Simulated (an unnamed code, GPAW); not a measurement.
# Polarisability and absorbance of two-dimensional SnSeO (model structure), part 2 of 2

Wanted: the polarisability per area and the absorbance of a SnSeO (model structure) sheet. The cell was made here by substitution or stacking, whether or not such a phase is known. The cell is first relaxed with the unnamed code.

GPAW 26.7.0; DFT, revPBE, plane-wave PAW (GPAW data sets), scalar-relativistic, RPA, optical limit.

So far: Starting point; Relaxation.

### 3. Ground state

The self-consistent density comes first; it also tells whether there is a gap, which decides the occupations and the need for a Drude term.

This step: DFT, revPBE, plane-wave PAW (GPAW data sets), scalar-relativistic, ground state (GPAW 26.7.0).

The cell differs from the one that the last finished run ended in (c 29.285 → 19.035 Å).

The input, gs.py:

```python
from ase import Atoms
from ase.dft.bandgap import bandgap
from gpaw import GPAW, PW, FermiDirac

atoms = Atoms(['Sn', 'Se', 'O'],
              cell=[[3.569701255028, 0.000000003059, 0.000000000000],
                    [-1.784850630163, 3.091451969246, 0.000000000000],
                    [0.000000000000, 0.000000000000, 19.035220800000]],
              scaled_positions=[[0.333333333333, 0.666666666667, 0.479724673700],
                                [1.000000000000, 0.000000000000, 0.568494436200],
                                [0.666666666667, 0.333333333333, 0.431505563800]],
              pbc=[True, True, False])
atoms.calc = GPAW(mode=PW(500), xc='revPBE', kpts={'size': (7, 7, 1), 'gamma': True},
                  occupations=FermiDirac(0.05), maxiter=150, txt='gs.txt')
print('energy (eV)', atoms.get_potential_energy())
print('Fermi level (eV)', atoms.calc.get_fermi_level())
print('valence electrons', atoms.calc.get_number_of_electrons())
print('gap (eV)', bandgap(atoms.calc, output=None)[0])
print('direct gap (eV)', bandgap(atoms.calc, direct=True, output=None)[0])
atoms.calc.write('gs.gpw')
```

On the command line:

```
> OMP_NUM_THREADS=1 python gs.py
```

Numbers of over 12 decimals in the logs are rounded to 6 here.

Output:

```text
__  _  _
 | _ |_)|_||  |
 |__||  | ||/\| - 26.7.0

Versions:
  Python: 3.12.14
  ASE:    3.29.0
  Numpy:  2.5.5
  Scipy:  1.18.1
  Libxc:  7.0.0

Input parameters:
  mode=PW(ecut=500.0),
  kpts=MonkhorstPack(size=(7, 7, 1), gamma=True),
  maxiter=150,
  occupations=Occupations(name='fermi-dirac', width=0.05, fixmagmom=False),
  xc=XC(name='revPBE')

Diagonalizing LCAO Hamiltonian
Converting LCAO to pw mode

                Se
         Sn

             O

Atoms  # Å, Bohr magnetons
|   | symbol |         x |        y |         z |    initial magnetic moments |
| 0 |     Sn | -0.000000 | 2.060968 |  9.131665 | ( 0.0000,  0.0000,  0.0000) |
| 1 |     Se |  3.569701 | 0.000000 | 10.821417 | ( 0.0000,  0.0000,  0.0000) |
| 2 |      O |  1.784851 | 1.030484 |  8.213804 | ( 0.0000,  0.0000,  0.0000) |

Unit cell  # Å
| periodic |         x |        y |         z |   lengths |     angles |
|      yes |  3.569701 | 0.000000 |  0.000000 |  3.569701 |  90.000000 |
|      yes | -1.784851 | 3.091452 |  0.000000 |  3.569701 |  90.000000 |
|       no |  0.000000 | 0.000000 | 19.035221 | 19.035221 | 120.000000 |

Number of symmetries: 6
Symmetry operations  # r_c * U_cc + t_c -> r_c
|   | kind |            matrix            |
| 0 |  σ   |  1, 1, 0,  0,-1, 0,  0, 0, 1 |
| 1 |  E   |  1, 0, 0,  0, 1, 0,  0, 0, 1 |
| 2 |  C3  |  0, 1, 0, -1,-1, 0,  0, 0, 1 |
| 3 |  σ   |  0,-1, 0, -1, 0, 0,  0, 0, 1 |
| 4 |  σ   | -1, 0, 0,  1, 1, 0,  0, 0, 1 |
| 5 |  C3  | -1,-1, 0,  1, 0, 0,  0, 0, 1 |

BZ-sampling:
  Number of BZ points: 49
  Number of IBZ points: 8

  Monkhorst-Pack size: [7, 7, 1]
  Monkhorst-Pack shift: [0, 0, 0]

K-points  # in reciprocal-cell coordinates
|   |                                coordinates |     weight |
| 0 | (  0.00000000,   0.00000000,   0.00000000) | 0.02040816 |
| 1 | (  0.14285714,   0.00000000,   0.00000000) | 0.12244898 |
| 2 | (  0.28571429,  -0.14285714,   0.00000000) | 0.12244898 |
| 3 | (  0.28571429,   0.00000000,   0.00000000) | 0.12244898 |
| 4 | (  0.42857143,  -0.14285714,   0.00000000) | 0.24489796 |
| 5 | (  0.42857143,   0.00000000,   0.00000000) | 0.12244898 |
| 6 | (  0.42857143,   0.28571429,   0.00000000) | 0.12244898 |
| 7 | (  0.42857143,   0.42857143,   0.00000000) | 0.12244898 |

Plane wave coefficients: 5421
Cutoff: 500.0 eV

Spin-components: 1 (collinear spins)
Bands:           17
Projectors:      16
Spin-degeneracy: 2
Datatype:        complex128

Parallelization:
  kpt:    1
  domain: 1
  band:   1

Density:
  Valence electrons: 26.0
  Components: 1
  Grid points: [ 20  20 100]
  Charge: 0.0  # |e|

Potential:
  Grid points: [ 20  20 100]

species:
  Sn:
    name:    Tin
    id:
    Z:       50.0
    valence: 14
    core:    36
    charge:  0.0  # [|e|]
    compensation charges:
      type: gauss
      rc: 0.38  # [Å]
      lmax: 2
    cutoffs:
      filter: 2.23  # [Å]
      core: 2.35  # [Å]
    projectors
    | kind |    occ | energy [eV] | rcut [Å] |
    |   5s |  2.000 |     -10.469 |    1.201 |
    |   5p |  2.000 |      -3.642 |    1.270 |
    |   4d | 10.000 |     -25.826 |    1.185 |
    |    s |        |      16.742 |    1.201 |
    |    p |        |      23.569 |    1.270 |
    |    d |        |       1.385 |    1.185 |

    Using partial waves for Sn as LCAO basis

  Se:
    name:    Selenium
    id:
    Z:       34.0
    valence: 6
    core:    28
    charge:  0.0  # [|e|]
    compensation charges:
      type: gauss
      rc: 0.27  # [Å]
      lmax: 2
    cutoffs:
      filter: 1.77  # [Å]
      core: 2.67  # [Å]
    projectors
    | kind |    occ | energy [eV] | rcut [Å] |
    |   4s |  2.000 |     -17.218 |    0.847 |
    |   4p |  4.000 |      -6.473 |    1.005 |
    |    s |        |       9.994 |    0.847 |
    |    p |        |      20.738 |    1.005 |
    |    d |        |       0.000 |    0.847 |

    Using partial waves for Se as LCAO basis

  O:
    name:    Oxygen
    id:
    Z:       8.0
    valence: 6
    core:    2
    charge:  0.0  # [|e|]
    compensation charges:
      type: gauss
      rc: 0.21  # [Å]
      lmax: 2
    cutoffs:
      filter: 1.17  # [Å]
      core: 0.83  # [Å]
    projectors
    | kind |    occ | energy [eV] | rcut [Å] |
    |   2s |  2.000 |     -23.998 |    0.688 |
    |   2p |  4.000 |      -8.969 |    0.598 |
    |    s |        |       3.214 |    0.688 |
    |    p |        |      18.243 |    0.598 |
    |    d |        |       0.000 |    0.619 |

    Using partial waves for O as LCAO basis

Reference energy: -236167.668770  # eV

eigensolver:
  PPCG
  Converge bands: occupied
  niter=2

density mixing:
  MSR1-Mixer
  Pratt-step length: 0.05
  Maximum mixing coefficient: 0.75
  Old densities: 10
  SVD Regularization: 0.005
  Good broyden scale: 1.0
  Trust region scale: 1.0
  Backstep threshold: 4.0
  History deletion threshold: 6.0
  Fourier metric: weight=20.0, sigma=0.015

occupation numbers:
  Fermi-Dirac:
    width: 0.0500  # eV

poisson solver:
  ecut: 4000.0  # eV

xc functional:
  name: revPBE with 2 nearest neighbor stencil

convergence criteria:
- Maximum [total energy] change in last 3 cyles: 0.0005 eV / valence electron
- Maximum integral of absolute [dens]ity change: 0.0001 electrons / valence electron
- Maximum integral of absolute [eigenst]ate change: 4e-08 eV^2 / valence electron
maximum number of iterations: 150

SCF iterations
|iter     |      energy | eigst |  dens |
|iter:   1||  -15.059009 | +0.22 |       |
|iter:   2||  -14.538125 | -1.40 | -1.00 |
|iter:   3||  -13.431550 | -0.93 | -1.05 |
|iter:   4||  -13.419491 | -2.30 | -1.48 |
|iter:   5||  -13.458054 | -1.95 | -1.70 |
|iter:   6||  -13.411942 | -2.41 | -1.80 |
|iter:   7||  -13.412433 | -4.14 | -2.58 |
|iter:   8||  -13.412486c| -5.18 | -3.18 |
|iter:   9||  -13.412493c| -5.90 | -3.65 |
|iter:  10||  -13.412495c| -6.86 | -4.37c|
|iter:  11||  -13.412495c| -7.62c| -4.90c|

Converged in 11 steps
Energy contributions relative to reference atoms: (reference = -236167.668770)

Energy contributions:
  Kinetic:          21.038791
  Coulomb:         -19.051510
  Zero:             -0.098344
  External:          0.000000
  Xc:              -15.299569
  Entropy:          -0.003725
  Spinorbit:         0.000000
  ----------------------------
  Free energy:     -13.414357
  Extrapolated:    -13.412495

dipole moment: (-9.469138, -9.696060, 0.030591)  # |e|*Ang

Fermi level: -2.210
Eigenvalues  # (at kpt = [0.000, 0.000, 0.000])
| band index |      eig [eV] | occ [0-2] |
|          0 |       -24.220 |     2.000 |
|        ... |               |           |
|          6 |       -15.853 |     2.000 |
|          7 |        -8.339 |     2.000 |
|          8 |        -5.486 |     2.000 |
|          9 |        -5.486 |     2.000 |
|         10 |        -4.370 |     2.000 |
|         11 |        -2.381 |     1.937 |
|         12 |        -2.218 |     1.084 |
|         13 |        -2.218 |     1.084 |
|         14 |         1.555 |     0.000 |
|         15 |         2.669 |     0.000 |
|         16 |         2.848 |     0.000 |

No gap
No difference between direct/indirect transitions
vacuum-level: 3.167  # V

--- standard output ---
energy (eV) -13.412495
Fermi level (eV) -2.209780
valence electrons 26.0
gap (eV) 0.0
direct gap (eV) 0.0
```

This step gave:

* energy: -13.41 eV
* Fermi energy: -2.210 eV
* electrons: 26

There are states at the Fermi level within the smearing, so the occupations stay smeared and the carriers get a Drude term.

### 4. Bands for the response

The response needs many more empty bands than the density does.

This step: DFT, revPBE, plane-wave PAW (GPAW data sets), scalar-relativistic, bands at fixed density (GPAW 26.7.0).

The input, nscf.py:

```python
from ase.dft.bandgap import bandgap
from gpaw import GPAW, FermiDirac

calc = GPAW('gs.gpw').fixed_density(kpts={'size': (30, 30, 1), 'gamma': True}, nbands=55, convergence={'bands': 49},
                                    occupations=FermiDirac(0.05), txt='nscf.txt')
print('gap (eV)', bandgap(calc, output=None)[0])
print('direct gap (eV)', bandgap(calc, direct=True, output=None)[0])
print('top band over the Fermi level (eV)', min(calc.get_eigenvalues(kpt=k)[48] for k in range(len(calc.get_ibz_k_points()))) - calc.get_fermi_level())
calc.write('full.gpw', mode='all')
```

On the command line:

```
> OMP_NUM_THREADS=1 python nscf.py
```

Output:

```text
Diagonalizing LCAO Hamiltonian
Converting LCAO to pw mode
convergence criteria:
- Maximum integral of absolute [eigenst]ate change: 4e-08 eV^2 / valence electron
maximum number of iterations: 150

SCF iterations
|iter     |      energy | eigst |  dens |
|iter:   1||             | +3.55 |       |
|iter:   2||             | +2.14 |       |
|iter:   3||             | +1.22 |       |
|iter:   4||             | +0.10 |       |
|iter:   5||             | -0.90 |       |
|iter:   6||             | -1.75 |       |
|iter:   7||             | -2.51 |       |
|iter:   8||             | -3.23 |       |
|iter:   9||             | -3.89 |       |
|iter:  10||             | -4.51 |       |
|iter:  11||             | -5.10 |       |
|iter:  12||             | -5.71 |       |
|iter:  13||             | -6.28 |       |
|iter:  14||             | -6.84 |       |
|iter:  15||             | -7.37 |       |
|iter:  16||             | -7.86c|       |
SCF steps: 16
  __  _  _
 | _ |_)|_||  |
 |__||  | ||/\| - 26.7.0

Versions:
  Python: 3.12.14
  ASE:    3.29.0
  Numpy:  2.5.5
  Scipy:  1.18.1
  Libxc:  7.0.0

Input parameters:
  mode=PW(ecut=500.0),
  convergence={'bands': 49},
  gpts=array([ 20,  20, 100]),
  kpts=MonkhorstPack(size=(30, 30, 1), gamma=True),
  maxiter=150,
  nbands=55,
  occupations=Occupations(name='fermi-dirac', width=0.05, fixmagmom=False),
  parallel={},
  xc=XC(name='revPBE')

--- standard output ---
gap (eV) 0.0
direct gap (eV) 0.0
top band over the Fermi level (eV) 18.900917
```

### 5. Dielectric function, RPA

Transitions between filled and empty bands, summed over the zone, give the optical response, so mesh, band count and broadening shape it.

The induced potential is part of this response.

This step: DFT, revPBE, plane-wave PAW (GPAW data sets), scalar-relativistic, RPA, optical limit (GPAW 26.7.0).

The input, df.py:

```python
from gpaw.response.df import DielectricFunction

df = DielectricFunction('full.gpw', frequencies={'type': 'nonlinear', 'domega0': 0.03, 'omega2': 8},
                        ecut=50,
                        eta=0.05,
                        nbands=49,
                        truncation='2D',
                        rate=0.03,
                        txt='df.txt')
for direction in ['x', 'z']:
    df.get_polarizability(xc='RPA', direction=direction, filename=f'df_{direction}.csv')
```

On the command line:

```
> OMP_NUM_THREADS=1 python df.py
```

Output:

```text
Using integrator: PointIntegrator
NonLinearFrequencyDescriptor(from 0.000 to 43.235 eV, 446 points)
Nonperiodic BCs:  [False False  True]
Using integrator: PointIntegrator
NonLinearFrequencyDescriptor(from 0.000 to 43.235 eV, 446 points)
Nonperiodic BCs:  [False False  True]
Using integrator: PointIntegrator

Calculating chi0 body with:
    Ground state adapter containing:
    Number of spins: 1
    Number of kpoints: 900
    Number of irreducible kpoints: 91
    Number of completely occupied states: 11
    Number of partially occupied states: 14

    Linear response parametrization:
    q_c: [0.0, 0.0, 0.0]
    Number of frequency points: 446
    Planewave cutoff: 50.0
    Number of bands: 49
    Number of planewaves: 165
    Broadening (eta): 0.05

Integrating chi0 body.

Symmetries of q_c:
    Direct symmetries (Uq -> q): 6
    Indirect symmetries (TUq -> q): 6
In total 12 allowed symmetries.

91 groups of equivalent kpoints. 89.888889% reduction.

Integral kind: spectral function

Calculating chi0 optical extensions with:
    Ground state adapter containing:
    Number of spins: 1
    Number of kpoints: 900
    Number of irreducible kpoints: 91
    Number of completely occupied states: 11
    Number of partially occupied states: 14

    Linear response parametrization:
    Number of frequency points: 446
    Planewave cutoff: 50.0
    Number of bands: 49
    Number of planewaves: 165
    Broadening (eta): 0.05
Integrating chi0 head and wings.

Symmetries of q_c:
    Direct symmetries (Uq -> q): 6
    Indirect symmetries (TUq -> q): 6
In total 12 allowed symmetries.

91 groups of equivalent kpoints. 89.888889% reduction.

Integral kind: spectral function wings

Calculating drude chi0 with:
    Number of frequency points:446
    Plasma frequency decay rate: 0.03 eV

    Ground state adapter containing:
    Number of spins: 1
    Number of kpoints: 900
    Number of irreducible kpoints: 91
    Number of completely occupied states: 11
    Number of partially occupied states: 14

Symmetries of q_c:
    Direct symmetries (Uq -> q): 6
    Indirect symmetries (TUq -> q): 6
In total 12 allowed symmetries.

91 groups of equivalent kpoints. 89.888889% reduction.

Integral kind: intraband
Plasma frequency:
[[0.57-0.j 0.  +0.j 0.  -0.j]
 [0.  +0.j 0.57-0.j 0.  +0.j]
 [0.  -0.j 0.  +0.j 0.01+0.j]]
```

The absorbance of the free sheet, E ∥ x has structure finer than the step of the table below, so its rows give means over 1 eV, whole bins alone (the curve runs from 0.305 to 15.0 eV). Peaks (eV: height): 4.3: 14.4, 5.1: 16.4, 6.4: 14.2, 8.0: 8.68, 8.7: 8.30, 10.7: 9.40.

Sum at mesh points, not converged in k. Table of absorbance of the free sheet, E ∥ x by photon energy; means over each step:

```csv
photon energy (eV),"absorbance of the free sheet, E ∥ x (%)"
1,0.580
2,1.41
3,2.68
4,7.83
5,12.7
6,10.4
7,10.2
8,7.56
9,7.37
10,6.26
11,6.50
12,4.87
13,4.18
14,4.14
```

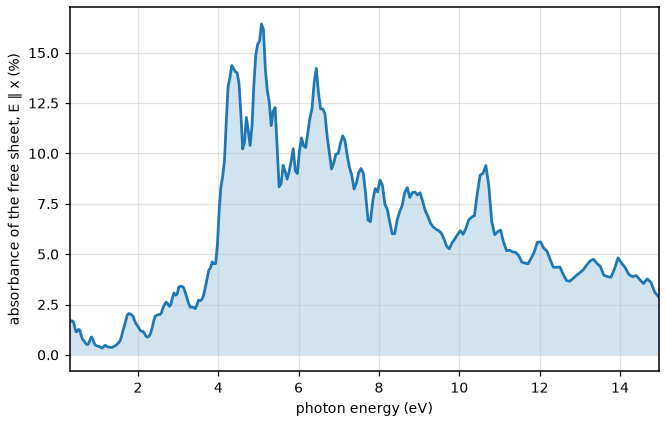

Absorbance of the free sheet, E ∥ x, plotted against photon energy.

The Im polarisability per area has structure finer than the step of the table below, so its rows give means over 1 eV, whole bins alone (the curve runs from 0.305 to 15.0 eV). Peaks (eV: height): E ∥ x 1.8: 1.86, 3.0: 1.82, 4.3: 6.14, 5.1: 6.14, 6.4: 4.07; E ∥ z 10.8: 0.132, 14.3: 0.280.

Sum at mesh points, not converged in k. Im polarisability per area against photon energy; means over each step:

```csv
photon energy (eV),E ∥ x (Å),E ∥ z (Å)
1,1.13,6.8e-4
2,1.14,0.00394
3,1.45,0.0201
4,3.33,0.0107
5,4.65,0.0153
6,3.06,0.0367
7,2.57,0.0429
8,1.62,0.0683
9,1.40,0.0948
10,1.05,0.110
11,1.01,0.123
12,0.672,0.113
13,0.528,0.144
14,0.486,0.228
```

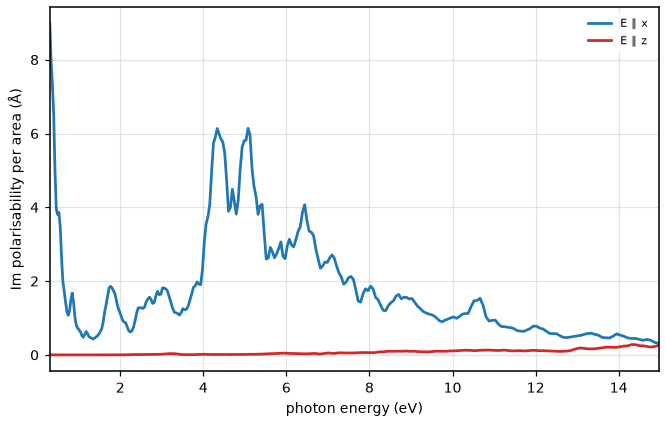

Im polarisability per area against photon energy.

### 6. Outcome

**Reading.** At this level (revPBE, RPA) the SnSeO sheet is metallic or nearly so and absorbs 0.9 % of green light at normal incidence. The carriers' damping of 0.03 eV is typed, not computed; it shapes the response at the lowest energies. Spin-orbit coupling is left out although heavy atoms are present. GPAW gives the polarisability directly, with the Coulomb interaction cut off across the sheet. In this version of GPAW the matrix elements of the optical limit are incomplete, which can lower ε − 1 by up to a tenth where first-row anions or d states rule, and shift it by more in d metals. GPAW's carrier term has the form −ωp²/(ω + i·rate)², which damps like twice the rate and fails at low energy, so the curves leave the lowest energies out. The sum runs over mesh points 0.07 Å⁻¹ apart with no interpolation, so peaks are partly noise of the mesh, and the Drude plasma energy, a sum over the Fermi surface, isn't converged.

[Machine, clock and banner lines and Python warnings are left out of the logs.]

[Logs are printed without paths, hosts, clocks, repeated set-up lines and the standing remarks that a program may print on its own settings, such as how far it seeks lower states.]

[Hosts, paths, dates, database ids (printed as entryN), source tags and the programs' standing remarks are cut or masked in the printed files.]
